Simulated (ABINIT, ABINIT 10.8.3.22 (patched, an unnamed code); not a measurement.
## KF (Carobbiite): G0W0 on several meshes in ABINIT

How does the mesh move the gap of KF (Carobbiite)?

Method: LDA and many-body steps on it, plane waves, in ABINIT 10.8.3.22 (patched build).

## (1) The structure

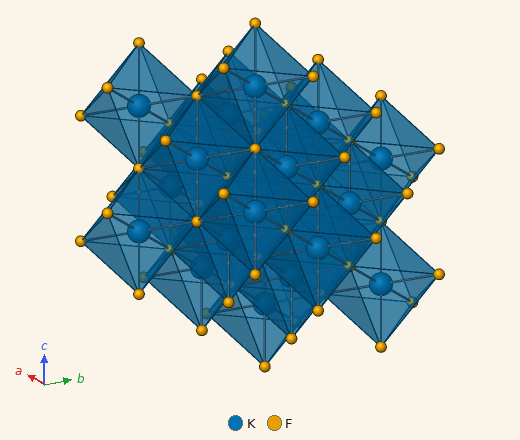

The starting structure, seen from a free direction (potassium blue, fluorine orange). 2×1×1 cells are drawn. This picture shows the conventional cell, with its axes. Some periodic images of atoms are drawn too.

The cell and positions come from the Crystallography Open Database and are kept as given unless a step says otherwise.

## (2) Empty states on the mesh, 4×4×4 mesh, 102 bands

This step: ABINIT 10.8.3.22 (patched build); DFT, LDA, plane waves, norm-conserving pseudopotentials.

The sums over transitions need many empty states on a uniform mesh; this step solves for them.

run.abi reads:

```
acell 3*1.0 Angstrom
rprim 
  -0.000000000000 2.671850000000 2.671850000000
  2.671850000000 -0.000000000000 2.671850000000
  2.671850000000 2.671850000000 0.000000000000
ntypat 2
znucl 19 9
natom 2
typat 1 2
xred 
  0.000000000000 0.000000000000 0.000000000000
  0.500000000000 0.500000000000 0.500000000000
pp_dirpath "pseudos"
pseudos "K.upf, F.upf"
ecut 36
ngkpt 4 4 4
nshiftk 1
shiftk 0 0 0
kptopt 1
chksymbreak 0
iscf -2
irdden 1
istwfk *1
nband 102
nbdbuf 8
tolwfr 1e-09
nstep 60
prtvol 0
indata_prefix "in"
outdata_prefix "out"
tmpdata_prefix "tmp"
```

The run is started by

```console
> abinit run.abi > log
```

Numbers of over 12 decimals in the logs are rounded to 6 here.

The log of the run:

```text
.Version 10.8.3.22 of ABINIT. v10.8.2 released Aug 2026.

 Symmetries : space group Fm -3 m (#225); Bravais cF (face-center cubic)
[... echo of the input left out ...]
== DATASET  1 ==================================================================
-   mpi_nproc: 1, omp_nthreads: -1 (-1 if OMP is not activated)

--- !DatasetInfo
iteration_state: {dtset: 1, }
dimensions: {natom: 2, nkpt: 8, mband: 102, nsppol: 1, nspinor: 1, nspden: 1, mpw: 2685, }
cutoff_energies: {ecut:  36.0, pawecutdg:  -1.0, }
[...]
3.36694    3.40322    3.40322    3.40322    3.46240    3.46240    3.51763    3.51763
   3.51763    3.53051    3.53051    3.53051    3.60214    3.60214    3.60215    3.60655
   3.60655    3.60672    3.61427    3.61427    3.61451    3.61670
 prteigrs : prtvol=0 or 1, do not print more k-points.

== END DATASET(S) ==============================================================
================================================================================

 -outvars: echo values of variables after computation  --------
            nband         102
             nkpt           8
          spgroup         225
 [... the other variables as echoed above ...]

 Calculation completed.
```

It took 53 s on 1 MPI rank of Arm Neoverse V1, shared host; peak memory 0.09 GiB.

This step gave:

| Property | Result |
| --- | --- |
| gap | 5.822 eV |
| k of the valence top | 0, 0, 0 |
| k of the conduction bottom | 0, 0, 0 |
| least direct gap | 5.822 eV |
| k points computed | 8 |
| lowest point of the top converged band, above the valence top | 93.5193 eV |

On this mesh the gap is 5.822 eV.

The density comes from a self-consistent run that is not shown.

## (3) Screening, 4×4×4 mesh, 43 bands, screening to 114.3 eV

The RPA dielectric matrix is built and inverted for each q.

This step: RPA screening on LDA, plane waves, norm-conserving pseudopotentials.

run.abi, as its differences from that of step 2:

```diff
@@ -20,10 +20,11 @@
 chksymbreak 0
-iscf -2
-irdden 1
 istwfk *1
-nband 102
-nbdbuf 8
-tolwfr 1e-09
-nstep 60
-prtvol 0
+occopt 1
+irdwfk 1
+optdriver 3
+nband 43
+ecuteps 4.2
+inclvkb 2
+awtr 1
+symchi 1
 indata_prefix "in"
```

The run is started by

```console
> abinit run.abi > log
```

The log of the run:

```text
.Version 10.8.3.22 of ABINIT. v10.8.2 released Aug 2026.

 Symmetries : space group Fm -3 m (#225); Bravais cF (face-center cubic)
[... echo of the input left out ...]
== DATASET  1 ==================================================================
-   mpi_nproc: 1, omp_nthreads: -1 (-1 if OMP is not activated)

--- !DatasetInfo
iteration_state: {dtset: 1, }
dimensions: {natom: 2, nkpt: 8, mband: 43, nsppol: 1, nspinor: 1, nspden: 1, mpw: 2685, }
cutoff_energies: {ecut:  36.0, pawecutdg:  -1.0, }
electrons: {nelect:   1.60000000E+01, charge:   0.00000000E+00, occopt:   1.00000000E+00, tsmear:   1.00000000E-02, }

 SCREENING: Calculation of the susceptibility and dielectric matrices

 Based on a program developped by R.W. Godby, V. Olevano, G. Onida, and L. Reining.
 Incorporated in ABINIT by V. Olevano, G.-M. Rignanese, and M. Torrent.
.Using double precision arithmetic ; gwpc =  8

[... cell and pseudopotentials left out ...]
--------------------------------------------------------------------------------

 ==== K-mesh for the wavefunctions ====
 Number of points in the irreducible wedge :     8
[... list of points left out ...]
 Together with 48 symmetry operations and time-reversal symmetry
 yields    64 points in the full Brillouin Zone.

 ==== Q-mesh for the screening function ====
 Number of points in the irreducible wedge :     8
[... list of points left out ...]
 Together with 48 symmetry operations and time-reversal symmetry
 yields    64 points in the full Brillouin Zone.

 setmesh: FFT mesh size selected  =    25x   25x   25
          total number of points  =        15625

 vcoul_init : cutoff-mode = AUXILIARY_FUNCTION
 q-points for optical limit:   1
     1)      0.000010    0.000020    0.000030

- screening: taking advantage of time-reversal symmetry
- Maximum band index for partially occupied states nbvw = 8
- Remaining bands to be divided among processors   nbcw = 35
- Number of bands treated by each node ~35

 Number of electrons calculated from density =   16.0000; Expected =   16.0000
 average of density, n =  0.062152
 r_s =    1.5661
 omega_plasma =   24.0483 [eV]

 calculating chi0 at frequencies [eV] :
  1    0.000000E+00    0.000000E+00
  2    0.000000E+00    2.404829E+01

--------------------------------------------------------------------------------
  q-point number  1        q = ( 0.000000, 0.000000, 0.000000) [r.l.u.]
--------------------------------------------------------------------------------
[... chi0 elements left out ...]
 For q-point:  0.000010 0.000020 0.000030
  dielectric constant =   1.9501
  dielectric constant without local fields =   2.1521

  Average fulfillment of the sum rule on Im[epsilon] for q-point    1 :     42.91  [%]
[... wings left out ...]
  q-point number  2        q = ( 0.250000, 0.000000, 0.000000) [r.l.u.]
--------------------------------------------------------------------------------
[... chi0 elements left out ...]
  Average fulfillment of the sum rule on Im[epsilon] for q-point    2 :     58.73  [%]

 [... 6 further q-points ...]
```

Elapsed: 14 s, on 1 MPI rank; peak memory 0.16 GiB.

This step gave:

| Quantity | Value |
| --- | --- |
| ε∞ with local fields, on this mesh, along the program's q direction | 1.950 |
| the same without local fields | 2.152 |
| plasma frequency | 24.05 eV |
| plane waves in the screening matrix | 113 |

Local fields lower ε∞ by 9 %. On a Γ-centred mesh this coarse the value itself is usually too large, while a short band sum pulls it down.

## (4) 4×4×4

The self-energy is evaluated for the states that the input lists, and the levels follow from it, in one-shot runs by the linearised quasiparticle equation.

This step: G0W0 on LDA, plane waves, norm-conserving pseudopotentials.

run.abi, as its differences from that of step 3:

```diff
@@ -23,8 +23,15 @@
 irdwfk 1
-optdriver 3
+optdriver 4
 nband 43
+gwcalctyp 0
+ecutsigx 36
+symsigma 1
+nkptgw 1
+kptgw 
+  0.0000000000 0.0000000000 0.0000000000
+bdgw 
+  6 12
 ecuteps 4.2
-inclvkb 2
-awtr 1
-symchi 1
+irdscr 1
+ppmodel 1
 indata_prefix "in"
```

The run is started by

```console
> abinit run.abi > log
```

The log of the run:

```text
.Version 10.8.3.22 of ABINIT. v10.8.2 released Aug 2026.

 Symmetries : space group Fm -3 m (#225); Bravais cF (face-center cubic)
[... echo of the input left out ...]
== DATASET  1 ==================================================================
-   mpi_nproc: 1, omp_nthreads: -1 (-1 if OMP is not activated)

--- !DatasetInfo
iteration_state: {dtset: 1, }
dimensions: {natom: 2, nkpt: 8, mband: 43, nsppol: 1, nspinor: 1, nspden: 1, mpw: 2685, }
cutoff_energies: {ecut:  36.0, pawecutdg:  -1.0, }
electrons: {nelect:   1.60000000E+01, charge:   0.00000000E+00, occopt:   1.00000000E+00, tsmear:   1.00000000E-02, }

 SIGMA: Calculation of the GW corrections

 Based on a program developped by R.W. Godby, V. Olevano, G. Onida, and L. Reining.
 Incorporated in ABINIT by V. Olevano, G.-M. Rignanese, and M. Torrent.
.Using double precision arithmetic ; gwpc =  8

[... cell and pseudopotentials left out ...]
--------------------------------------------------------------------------------

 ==== K-mesh for the wavefunctions ====
 Number of points in the irreducible wedge :     8
[... list of points left out ...]
 Together with 48 symmetry operations and time-reversal symmetry
 yields    64 points in the full Brillouin Zone.

 ==== Q-mesh for screening function ====
 Number of points in the irreducible wedge :     8
[... list of points left out ...]
 Together with 48 symmetry operations and time-reversal symmetry
 yields    64 points in the full Brillouin Zone.

 vcoul_init : cutoff-mode = AUXILIARY_FUNCTION
 q-points for optical limit:   1
     1)      0.000010    0.000020    0.000030
 setmesh: FFT mesh size selected  =    40x   40x   40
          total number of points  =        64000

 Number of electrons calculated from density =   16.0000; Expected =   16.0000
 average of density, n =  0.062152
 r_s =    1.5661
 omega_plasma =   24.0483 [eV]

 === KS Band Gaps ===
  >>>> For spin  1
   Minimum direct gap =   5.8215 [eV], located at k-point      :   0.0000  0.0000  0.0000
   Fundamental gap    =   5.8215 [eV], Top of valence bands at :   0.0000  0.0000  0.0000
                                       Bottom of conduction at :   0.0000  0.0000  0.0000
 SIGMA fundamental parameters:
 PLASMON POLE MODEL  1
 number of plane-waves for SigmaX                 2685
 number of plane-waves for SigmaC and W            113
 number of plane-waves for wavefunctions          2685
 number of bands                                    43
 number of independent spin polarizations            1
 number of spinorial components                      1
 number of k-points in IBZ                           8
 number of q-points in IBZ                           8
 number of symmetry operations                      48
 number of k-points in BZ                           64
 number of q-points in BZ                           64
 number of frequencies for dSigma/dE                 9
 frequency step for dSigma/dE [eV]                0.25
 number of omega for Sigma on real axis              0
 max omega for Sigma on real axis  [eV]           0.00
 zcut for avoiding poles [eV]                     0.10

 EPSILON^-1 parameters (SCR file):
 dimension of the eps^-1 matrix on file            113
 dimension of the eps^-1 matrix used               113
 number of plane-waves for wavefunctions          2685
 number of bands                                    43
 number of q-points in IBZ                           8
 number of frequencies                               2
 number of real frequencies                          1
 number of imag frequencies                          1

 matrix elements of self-energy operator (all in [eV])

 Perturbative Calculation

--- !SelfEnergy_ee
iteration_state: {dtset: 1, }
kpoint     : [   0.000,    0.000,    0.000, ]
spin       : 1
KS_gap     :    5.821
QP_gap     :    9.829
Delta_QP_KS:    4.007
data: !SigmaeeData |
     Band     E0 <VxcDFT>   SigX SigC(E0)      Z dSigC/dE  Sig(E)    E-E0       E
        6  -0.305 -21.597 -29.368   5.038   0.808  -0.237 -23.806  -2.209  -2.515
        7  -0.305 -21.597 -29.368   5.038   0.808  -0.237 -23.806  -2.209  -2.515
        8  -0.305 -21.597 -29.368   5.038   0.808  -0.237 -23.806  -2.209  -2.515
        9   5.516  -8.806  -4.130  -2.670   0.896  -0.116  -7.008   1.798   7.314
       10  10.239 -11.047  -4.836  -2.726   0.890  -0.123  -7.945   3.102  13.340
       11  10.239 -11.047  -4.836  -2.726   0.890  -0.123  -7.945   3.102  13.340
       12  10.239 -11.047  -4.836  -2.726   0.890  -0.123  -7.945   3.102  13.340

== END DATASET(S) ==============================================================
================================================================================

 -outvars: echo values of variables after computation  --------
           etotal      0.0000000000E+00
            nband          43
             nkpt           8
          spgroup         225
 [... the other variables as echoed above ...]

 Calculation completed.
```

The job ended after 4.2 s (1 MPI rank; peak memory 0.18 GiB).

Numbers from this step:

```yaml
g0w0_gap_on_the_points_computed: 9.829 eV
starting_gap_on_the_mesh: 5.822 eV
k_of_the_valence_top: 0, 0, 0
k_of_the_conduction_bottom: 0, 0, 0
z_at_the_valence_top: 0.808
z_at_the_conduction_bottom: 0.896
least_direct_g0w0_gap_on_the_computed_points: 9.829 eV
```

The gap on the mesh goes from 5.82 eV to 9.83 eV, a correction of +4.01 eV.

## (5) Empty states on the mesh, 6×6×6 mesh, 47 bands

This step: DFT, LDA, plane waves, norm-conserving pseudopotentials.

run.abi, as its differences from that of step 4:

```diff
@@ -15,3 +15,3 @@
 ecut 36
-ngkpt 4 4 4
+ngkpt 6 6 6
 nshiftk 1
@@ -20,18 +20,10 @@
 chksymbreak 0
+iscf -2
+irdden 1
 istwfk *1
-occopt 1
-irdwfk 1
-optdriver 4
-nband 43
-gwcalctyp 0
-ecutsigx 36
-symsigma 1
-nkptgw 1
-kptgw 
-  0.0000000000 0.0000000000 0.0000000000
-bdgw 
-  6 12
-ecuteps 4.2
-irdscr 1
-ppmodel 1
+nband 47
+nbdbuf 4
+tolwfr 1e-09
+nstep 60
+prtvol 0
 indata_prefix "in"
```

The run is started by

```console
> abinit run.abi > log
```

The log of the run:

```text
.Version 10.8.3.22 of ABINIT. v10.8.2 released Aug 2026.

 Symmetries : space group Fm -3 m (#225); Bravais cF (face-center cubic)
[... echo of the input left out ...]
== DATASET  1 ==================================================================
-   mpi_nproc: 1, omp_nthreads: -1 (-1 if OMP is not activated)

--- !DatasetInfo
iteration_state: {dtset: 1, }
dimensions: {natom: 2, nkpt: 16, mband: 47, nsppol: 1, nspinor: 1, nspden: 1, mpw: 2685, }
cutoff_energies: {ecut:  36.0, pawecutdg:  -1.0, }
[...]
1.03271    1.03271    1.17830    1.38092    1.38092    1.38092    1.45888    1.50464
   1.50464    1.59650    1.59650    1.59650    1.87373    1.87373    1.87373    1.90111
   1.90920    1.90920    1.90920    1.96003    1.96003    1.96003    2.00955
 prteigrs : prtvol=0 or 1, do not print more k-points.

== END DATASET(S) ==============================================================
================================================================================

 -outvars: echo values of variables after computation  --------
            nband          47
             nkpt          16
          spgroup         225
 [... the other variables as echoed above ...]

 Calculation completed.
```

Wall time 34 s (1 MPI rank); peak memory 0.09 GiB.

Numbers from this step:

- gap: 5.822 eV
- k of the valence top: 0, 0, 0
- k of the conduction bottom: 0, 0, 0
- least direct gap: 5.822 eV
- k points computed: 16
- lowest point of the top converged band, above the valence top: 49.54 eV

On this mesh the gap is 5.822 eV.

(Continued in part 2 of 2.)

[Paths, hosts, dates, memory and timing lines, banners, echoed tables and standing remarks are left out of the program output.]

[Logs are printed without paths, hosts, clocks, repeated set-up lines and the standing remarks that a program may print on its own settings, such as how far it seeks lower states.]

[Runs of the session that timed out or met a known fault of the program may be left out.]

[Hosts, paths, dates, database ids (printed as entryN), source tags and the programs' standing remarks are cut or masked in the printed files.]

[G0W0 gaps are taken among the corrected bands and points alone; a level outside them can change the order at an edge.]

[Where the unnamed code stands beside ABINIT at settings called matched, ABINIT's density can come from a denser mesh and the files from another edition; pairs whose starting gaps differed by over 0.03 eV were left out, so agreement reads better than it is.]
